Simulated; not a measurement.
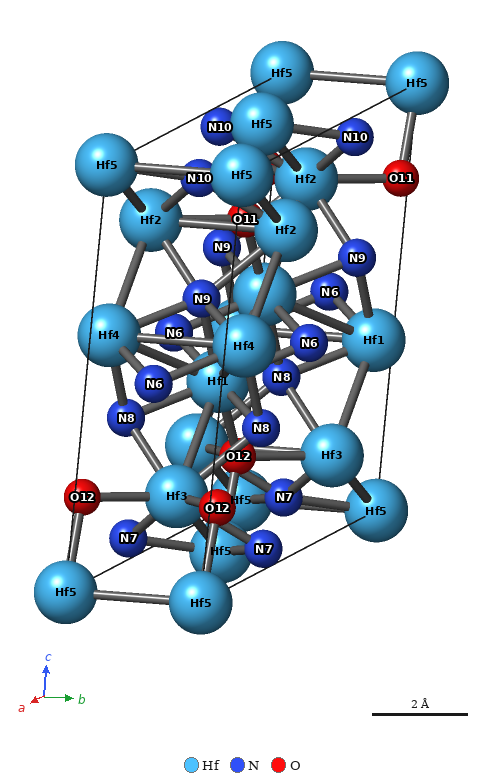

*The structure as given in the input (ball-and-stick view of the cell 2 times as large as that of the calculation, set on its symmetry axes, seen slightly off an axis; atoms are numbered from 1 in the order of the input).*

Run report: Hf5N5O2, single-point calculation

- system: Hf5N5O2 (C2/m, 12 atoms in the cell)
- method: DFT PBEsol, scalar-relativistic, plane waves, PAW, no spin polarisation

The structure derives from a Materials Project entry. It belongs to a series of runs on one base structure; here: the database's cell and atoms. Figures and captions count atoms from 1; the log counts them from 0 in places.

## The program's output
```
Engine: dft, aarch64-unknown-linux-gnu
Pseudopotentials: kind: paw
Pseudopotential: Hf, paw, valence charge 26, recommended cutoff 420 eV (normal), Hf.paw
Pseudopotential: N, paw, valence charge 5, recommended cutoff 420 eV (normal), N.paw
Pseudopotential: O, paw, valence charge 6, recommended cutoff 420 eV (normal), O.paw
Functional definition: PBEsol
  exchange = pbesol_x
  correlation = pbesol_c
Crystal: 12 atoms, lattice volume = 140.413 Å³
Basis set: ecut = 420 eV, 2739 PW (Γ), exchange–correlation on 80×80×128 points (8 copies of the dense FFT grid, shifted against one another)
Bands: 101, of which v1, the nominal top of the filled ones, is band 84 counted from 1 (83 counted from 0)
Symmetry: 4 space group operations
Space group: C2/m (ITA 12), of the structure as read, at distance tolerance 5.2e-5 Å
k-points: 164 of 576
Non-local potential: Hf, projectors of the file, l = 0: 3, l = 1: 2, l = 2: 2, l = 3: 3
Non-local potential: N, projectors of the file, l = 0: 2, l = 1: 2, l = 2: 1
Non-local potential: O, projectors of the file, l = 0: 2, l = 1: 2, l = 2: 1
PAW form: soft (Blöchl's): semilocal exchange-correlation on the pseudo side does not see the compensation charge
PAW frozen core: Hf, regenerated for the run's functional, and the local potential with it (the file was generated under x = pbe(κ = 0.804, μ = 0.2195149727645171), c = pbe(β = 0.06672455060314922))
PAW frozen core: N, regenerated for the run's functional, and the local potential with it (the file was generated under x = pbe(κ = 0.804, μ = 0.2195149727645171), c = pbe(β = 0.06672455060314922))
PAW frozen core: O, regenerated for the run's functional, and the local potential with it (the file was generated under x = pbe(κ = 0.804, μ = 0.2195149727645171), c = pbe(β = 0.06672455060314922))
PAW one-centre angular grid: Hf, 590 points (default); XC on 64 Gauss nodes
PAW one-centre angular grid: N, 110 points (default); XC on 64 Gauss nodes
PAW one-centre angular grid: O, 110 points (default); XC on 64 Gauss nodes
Initial density: superposition of atomic densities (neutral atoms: chi_scale 0, normalization atom), corrected by the library's trained network
Initial wavefunctions: pseudopotential atomic-orbital guess
Functional: x = pbesol(κ = 0.804, μ = 0.12345679012345678), c = pbesol(β = 0.046)
SCF iter   1: F=—  HF=-81025.333507 eV  |F-HF|=—  |Δ(HF+E_count)|=         —  Δρ=1.65e-2  dr2=3.76e-1  ethr=1.77e-3  ⟨swp⟩=4.8  Hψ=50636  notcnv=0  defer=320
preconditioner: auto → Kerker (q_TF=auto, 2.808 Å⁻¹)  [metal: Δε(μ)=0.004 eV  Ē_g=17.673 eV  σ=0.100 eV  W_gap=0.02  n_scr=58 (ndim 8)  ℏωp=39.3 eV  f_vac=0.008  D(μ)=1.26/eV (n_scr^D=6)]
SCF iter   2: F=—  HF=-81025.246573 eV  |F-HF|=—  |Δ(HF+E_count)|=   8.69e-2  Δρ=4.24e-3  dr2=2.92e-2  ethr=2.25e-4  ⟨swp⟩=2.0  Hψ=28817  notcnv=0  defer=1136
SCF iter   3: F=—  HF=-81025.241828 eV  |F-HF|=—  |Δ(HF+E_count)|=   4.74e-3  Δρ=2.21e-3  dr2=9.51e-3  ethr=1.75e-5  ⟨swp⟩=2.3  Hψ=20100  notcnv=0  defer=1136
SCF iter   4: F=—  HF=-81025.240582 eV  |F-HF|=—  |Δ(HF+E_count)|=   1.25e-3  Δρ=8.09e-4  dr2=1.40e-3  ethr=5.69e-6  ⟨swp⟩=2.0  Hψ=27832  notcnv=0  defer=1136
SCF iter   5: F=—  HF=-81025.239629 eV  |F-HF|=—  |Δ(HF+E_count)|=   9.53e-4  Δρ=3.68e-4  dr2=4.68e-4  ethr=8.38e-7  ⟨swp⟩=2.0  Hψ=28122  notcnv=0  defer=1136
SCF iter   6: F=—  HF=-81025.239568 eV  |F-HF|=—  |Δ(HF+E_count)|=   6.08e-5  Δρ=2.08e-4  dr2=1.37e-4  ethr=2.80e-7  ⟨swp⟩=2.0  Hψ=19952  notcnv=0  defer=1136
SCF iter   7: F=—  HF=-81025.239548 eV  |F-HF|=—  |Δ(HF+E_count)|=   1.97e-5  Δρ=7.27e-5  dr2=2.82e-5  ethr=8.20e-8  ⟨swp⟩=2.0  Hψ=25202  notcnv=0  defer=1136
SCF iter   8: F=—  HF=-81025.239468 eV  |F-HF|=—  |Δ(HF+E_count)|=   8.01e-5  Δρ=2.72e-5  dr2=3.88e-6  ethr=1.69e-8  ⟨swp⟩=2.0  Hψ=28820  notcnv=0  defer=1522
SCF iter   9: F=—  HF=-81025.239468 eV  |F-HF|=—  |Δ(HF+E_count)|=   8.21e-8  Δρ=2.06e-5  dr2=9.54e-7  ethr=2.32e-9  ⟨swp⟩=2.0  Hψ=28575  notcnv=0  defer=1559
SCF iter  10: F=—  HF=-81025.239467 eV  |F-HF|=—  |Δ(HF+E_count)|=   1.03e-6  Δρ=9.21e-6  dr2=3.95e-7  ethr=5.71e-10  ⟨swp⟩=2.0  Hψ=28490  notcnv=0  defer=1559
SCF iter  11: F=-81025.239467 eV  HF=-81025.239467 eV  |F-HF|=8.62e-8  |Δ(HF+E_count)|=   1.03e-8  Δρ=4.78e-6  dr2=9.04e-8  ethr=5.99e-11  ⟨swp⟩=8.2  Hψ=78800  notcnv=0
SCF 1 converged in 11 iterations: F = -81025.239467 eV  dr2 = 9.04e-8
  greatest PAW one-centre occupation: 0.998 electrons in one spin orbital (limit 2), on the Hf atom at site 2 (counted from 0), in its partial waves of l = 3
```

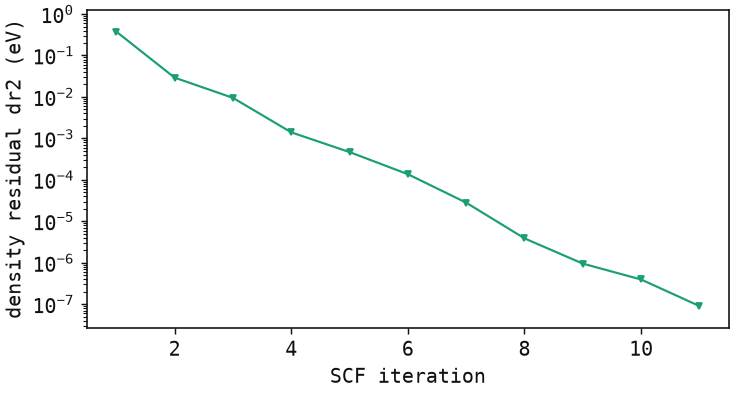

*Convergence of the self-consistent field: density residual dr2 against the SCF iteration.*

The residual falls at every step.

```
SCF converged after 11 iterations
Free energy (F): -81025.239467 eV
Harris-Foulkes:  -81025.239467 eV  (|F-HF|=8.62e-8)
Internal energy: -81025.232728 eV  (E = F + TS)
E sigma→0 (E₀):  -81025.236098 eV
Entropy (-TS):   -0.006739 eV (-0.562 meV/atom)
Fermi energy:    19.757147 eV
--- Per-component energies (eV) ---
  E_band       = 427.676392
  E_kinetic    = 3111.439822
  E_local      = -26665.311266  (includes V_loc(G=0)·N_el)
  E_nonlocal   = -5864.503362
  E_hartree    = 12404.082628
  E_xc         = -1933.426050
  E_vxc        = -1899.464604  (∫ρ·V_xc dr)
  E_paw        = -34951.024373  (= ΣΔE_a)
  E_vpaw       = 6937.342177  (= ΣTr[D̂ρ^β])
  E_aug_tail   = 0.005380  (compensation charges beyond the density's cutoff)
  E_ewald      = -27132.962035
  E_core_change = 6.466528  (= ΣΔE_core)
  E_smearing   = -0.006739  (= −TS)
  E_closure    = 0.000000  (closes the sum)
  Σ components = -81025.239467   (vs F -81025.239467, Δ=0.00e0)
--- Forces (eV/Å), atoms counted from 1 ---
  atom   1  Hf    -0.47994460     0.00000000    -0.01848792
  atom   2  Hf    -0.01484988     0.00000000     0.44380600
  atom   3  Hf     0.01484988     0.00000000    -0.44380600
  atom   4  Hf     0.47994460     0.00000000     0.01848792
  atom   5  Hf     0.00000000     0.00000000     0.00000000
  atom   6  N      0.00000000     0.00000000     0.00000000
  atom   7  N      0.20949491     0.00000000     0.25622024
  atom   8  N     -0.16604015     0.00000000     0.12946235
  atom   9  N      0.16604015     0.00000000    -0.12946235
  atom  10  N     -0.20949491     0.00000000    -0.25622024
  atom  11  O      0.00691346     0.00000000    -0.14546293
  atom  12  O     -0.00691346     0.00000000     0.14546293
  max |Σ_I F_I| component: 5.55e-17 eV/Å
--- Stress (GPa, compression-positive) ---
       -5.991105       0.000000      -0.106439
        0.000000      -5.327193       0.000000
       -0.106439       0.000000      -5.579801
  P = ⅓ Tr σ = -5.6327 GPa (-56.327 kbar)
--- Band table (eV; the first three rows and the last of 164) ---
  k-point 0: bands = ["-43.1973", "-43.1945", "-42.6959", "-42.6577", "-42.5974", "-12.1337", "-12.0659", "-11.9963", "-11.9222", "-11.7757", "-11.6657", "-11.5899", "-11.5450", "-11.5341", "-11.4703", "-11.3413", "-11.2282", "-11.1255", "-11.1074", "-11.0121", "-0.3895", "0.1143", "3.8516", "4.5580", "4.9464", "5.7666", "5.9529", "6.8570", "6.8622", "6.8660", "6.8736", "6.8913", "6.8932", "6.8955", "6.8988", "6.9000", "6.9012", "6.9092", "6.9393", "6.9446", "6.9714", "7.3930", "7.4116", "7.4116", "7.4168", "7.4243", "7.4331", "7.4435", "7.4471", "7.4546", "7.4636", "7.4700", "7.4911", "7.4923", "7.5146", "7.5205", "7.5240", "7.5347", "7.5491", "7.5993", "7.6598", "7.6883", "12.0729", "12.1813", "12.7333", "13.1751", "13.7431", "13.8021", "14.1784", "14.4905", "14.5599", "14.7501", "14.9690", "15.2184", "15.3393", "15.9375", "16.0023", "16.5132", "17.3645", "17.5598", "17.8537", "17.9587", "18.2884", "18.7734", "19.9946", "20.5299", "21.6742", "21.8968", "22.2508", "22.6710", "22.7757", "22.7806", "22.9215", "23.2334", "23.5008", "23.6497", "23.6525", "23.7145", "24.1578", "24.2922", "24.2971"]
  k-point 1: bands = ["-43.1973", "-43.1946", "-42.6959", "-42.6577", "-42.5974", "-12.1489", "-12.0440", "-12.0017", "-11.9225", "-11.7777", "-11.6680", "-11.5711", "-11.5448", "-11.5343", "-11.4868", "-11.3381", "-11.2306", "-11.1256", "-11.1074", "-11.0121", "-0.3627", "0.0843", "3.8986", "4.3799", "5.1308", "5.7149", "5.9639", "6.8563", "6.8628", "6.8674", "6.8731", "6.8913", "6.8932", "6.8955", "6.8987", "6.9000", "6.9022", "6.9082", "6.9392", "6.9447", "6.9713", "7.3942", "7.4116", "7.4117", "7.4163", "7.4229", "7.4330", "7.4471", "7.4473", "7.4530", "7.4636", "7.4728", "7.4918", "7.4925", "7.5145", "7.5205", "7.5237", "7.5362", "7.5491", "7.5993", "7.6521", "7.6933", "11.8370", "12.3588", "12.6269", "13.1891", "13.7204", "13.9972", "14.1177", "14.4832", "14.5680", "14.7660", "14.9533", "15.3693", "15.5417", "15.9796", "15.9852", "16.4109", "17.4269", "17.5627", "17.6332", "17.8519", "18.0047", "18.9969", "19.7991", "20.5987", "21.4958", "22.1008", "22.2629", "22.6950", "22.7125", "22.9127", "22.9863", "23.2440", "23.4145", "23.4277", "23.8209", "23.9171", "24.0347", "24.0525", "24.6197"]
  k-point 2: bands = ["-43.1973", "-43.1946", "-42.6959", "-42.6577", "-42.5974", "-12.1594", "-12.0305", "-11.9998", "-11.9269", "-11.7794", "-11.6693", "-11.5446", "-11.5345", "-11.5300", "-11.5265", "-11.3346", "-11.2331", "-11.1256", "-11.1074", "-11.0121", "-0.3317", "0.0503", "3.9737", "4.2243", "5.2860", "5.6440", "5.9727", "6.8556", "6.8633", "6.8689", "6.8724", "6.8913", "6.8932", "6.8955", "6.8987", "6.8999", "6.9036", "6.9067", "6.9391", "6.9448", "6.9712", "7.3954", "7.4116", "7.4117", "7.4157", "7.4217", "7.4330", "7.4470", "7.4515", "7.4518", "7.4636", "7.4754", "7.4923", "7.4926", "7.5145", "7.5205", "7.5233", "7.5379", "7.5491", "7.5993", "7.6453", "7.6972", "11.7243", "12.3719", "12.5339", "13.3691", "13.6138", "13.9460", "14.3091", "14.4771", "14.5750", "14.7408", "14.9393", "15.3989", "15.8448", "15.9670", "16.0090", "16.7161", "16.8622", "17.5655", "17.5787", "17.7316", "17.8504", "19.3988", "19.4117", "20.6658", "21.3677", "22.1704", "22.3284", "22.6965", "22.7163", "23.1045", "23.1560", "23.1671", "23.1833", "23.2623", "23.7473", "24.0589", "24.1402", "24.4225", "24.5950"]
  k-point 163: bands = ["-43.1969", "-43.1946", "-42.6784", "-42.6754", "-42.5977", "-12.1254", "-12.0730", "-12.0529", "-11.9261", "-11.7182", "-11.6614", "-11.5591", "-11.5488", "-11.5359", "-11.4187", "-11.3521", "-11.3126", "-11.1753", "-11.0552", "-11.0081", "-0.2749", "0.0949", "4.4903", "4.4936", "5.0218", "5.0731", "5.7426", "6.8568", "6.8593", "6.8691", "6.8726", "6.8864", "6.8908", "6.8931", "6.8952", "6.8984", "6.9059", "6.9102", "6.9171", "6.9393", "6.9449", "7.4047", "7.4096", "7.4255", "7.4267", "7.4296", "7.4308", "7.4375", "7.4400", "7.4464", "7.4601", "7.4604", "7.4782", "7.4852", "7.5185", "7.5215", "7.5238", "7.5327", "7.5486", "7.5703", "7.5991", "7.6196", "11.9646", "12.4955", "12.8324", "13.8130", "13.8226", "14.2403", "14.3786", "14.6024", "14.7388", "14.7720", "15.1898", "15.5422", "15.6251", "16.1425", "16.1646", "16.3622", "16.4336", "16.8948", "16.9239", "17.0595", "17.5916", "18.4847", "18.8876", "20.6983", "21.5448", "22.2683", "22.4831", "22.4904", "22.7464", "22.9006", "23.4610", "23.4646", "23.6258", "23.8262", "23.9357", "24.0608", "24.1084", "24.1933", "24.8359"]
--- Löwdin populations: 12 sites ---
  site symbol       q [e]
     0     Hf     25.0419
     1     Hf     24.8942
     2     Hf     24.8942
     3     Hf     25.0419
     4     Hf     25.0003
     5      N      5.6952
     6      N      5.6996
     7      N      5.7160
     8      N      5.7160
     9      N      5.6996
    10      O      6.6202
    11      O      6.6202
  spilling = 0.002160 (of n_electrons = 167.000000)
```

## File populations.tsv
```
# site	symbol	l	j	q
# orbitals = lowdin
# n_electrons = 167.000000
# spilling = 0.002160
0	Hf	0_5S	-	1.954800
0	Hf	0_6S	-	0.480561
0	Hf	1_5P	-	5.982919
0	Hf	2_5D	-	2.630638
0	Hf	3_4F	-	13.993002
1	Hf	0_5S	-	1.960714
1	Hf	0_6S	-	0.458752
1	Hf	1_5P	-	5.982931
1	Hf	2_5D	-	2.496540
1	Hf	3_4F	-	13.995270
2	Hf	0_5S	-	1.960714
2	Hf	0_6S	-	0.458752
2	Hf	1_5P	-	5.982931
2	Hf	2_5D	-	2.496540
2	Hf	3_4F	-	13.995270
3	Hf	0_5S	-	1.954800
3	Hf	0_6S	-	0.480561
3	Hf	1_5P	-	5.982919
3	Hf	2_5D	-	2.630638
3	Hf	3_4F	-	13.993002
4	Hf	0_5S	-	1.955835
4	Hf	0_6S	-	0.481153
4	Hf	1_5P	-	5.982306
4	Hf	2_5D	-	2.587295
4	Hf	3_4F	-	13.993696
5	N	0_2S	-	1.490416
5	N	1_2P	-	4.204768
6	N	0_2S	-	1.495615
6	N	1_2P	-	4.204030
7	N	0_2S	-	1.490158
7	N	1_2P	-	4.225853
8	N	0_2S	-	1.490158
8	N	1_2P	-	4.225853
9	N	0_2S	-	1.495615
9	N	1_2P	-	4.204030
10	O	0_2S	-	1.680351
10	O	1_2P	-	4.939809
11	O	0_2S	-	1.680351
11	O	1_2P	-	4.939809
```

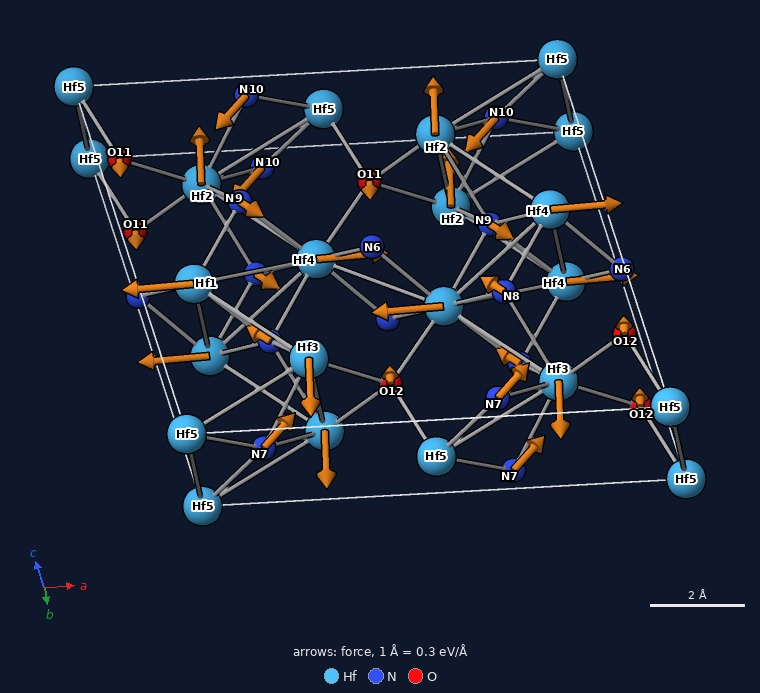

*Forces on the atoms as orange arrows (ball-and-stick view of the cell 2 times as large as that of the calculation, set on its symmetry axes, seen at an oblique angle; atoms are numbered from 1 in the order of the input).*

The largest act on Hf1, Hf4 (0.48 eV/Å); Hf2, Hf3 (0.44 eV/Å); N7, N10 (0.33 eV/Å); N8, N9 (0.21 eV/Å), among others. The geometry is not a stationary point of this energy.

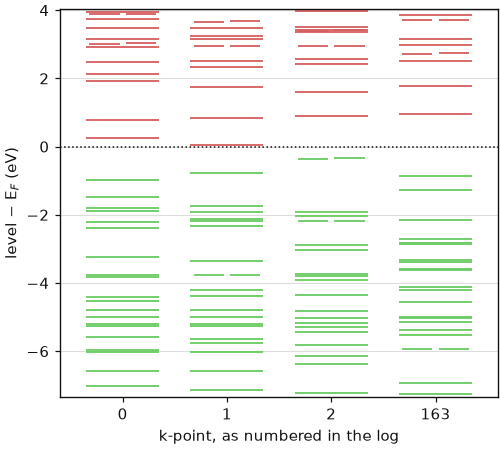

*Kohn–Sham levels near the Fermi level (dotted) at the few k-points that the log prints; levels within 0.02 eV of each other stand side by side.*

The system is metallic on the full mesh.

The run was set up as follows.

## The input
```yaml
crystal:
  lattice:
    - [5.209571, -1.53374, 0.0]
    - [5.209571, 1.53374, 0.0]
    - [-2.432064, 0.0, 8.786681]
  atoms:
    - { symbol: Hf, position: [0.114046, 0.114046, 0.423353] }
    - { symbol: Hf, position: [0.702277, 0.702277, 0.806931] }
    - { symbol: Hf, position: [0.297723, 0.297723, 0.193069] }
    - { symbol: Hf, position: [0.885954, 0.885954, 0.576647] }
    - { symbol: Hf, position: [0.0, 0.0, 0.0] }
    - { symbol: "N", position: [0.5, 0.5, 0.5] }
    - { symbol: "N", position: [0.655282, 0.655282, 0.051894] }
    - { symbol: "N", position: [0.738538, 0.738538, 0.352093] }
    - { symbol: "N", position: [0.261462, 0.261462, 0.647907] }
    - { symbol: "N", position: [0.344718, 0.344718, 0.948106] }
    - { symbol: O, position: [0.044991, 0.044991, 0.787117] }
    - { symbol: O, position: [0.955009, 0.955009, 0.212883] }
basis:
  ecutwfc: 420
kpoints:
  mp_grid: { grid: [12, 12, 4] }
hamiltonian:
  xc: pbesol
scf:
  occupations: { method: gaussian, width: 0.1 }
output:
  forces: true
  stress: true
  eigenvalues: true
  populations: true
```

Launch command:
```bash
dft run input.yaml --threads 2 --pin off --max-ram 5120MiB --backend cpu --events-out ev --progress --plain --runs-dir out
```

## Summary

```csv
quantity,value
outcome,converged
space group (tolerance 0.01 Å),C2/m (12)
electrons treated,167
free energy,−81025.2395 eV
Fermi energy,19.757 eV
gap on the k-point mesh,none (metallic)
pressure,−5.63 GPa
largest force (length of the vector),0.480 eV/Å
hardware,"2 threads of Arm Neoverse V1, 24 GiB of memory available, shared host"
wall time,1.8 min (CPU time 3.6 min)
peak memory,1.6 GiB
```

## Remarks

Spin–orbit coupling is left out, which matters for Hf. The cell holds an odd number of electrons but the run has no spin polarisation, so it comes out as a metal. The cell is under a tension of 5.6 GPa at this level, so it is not at its equilibrium volume.
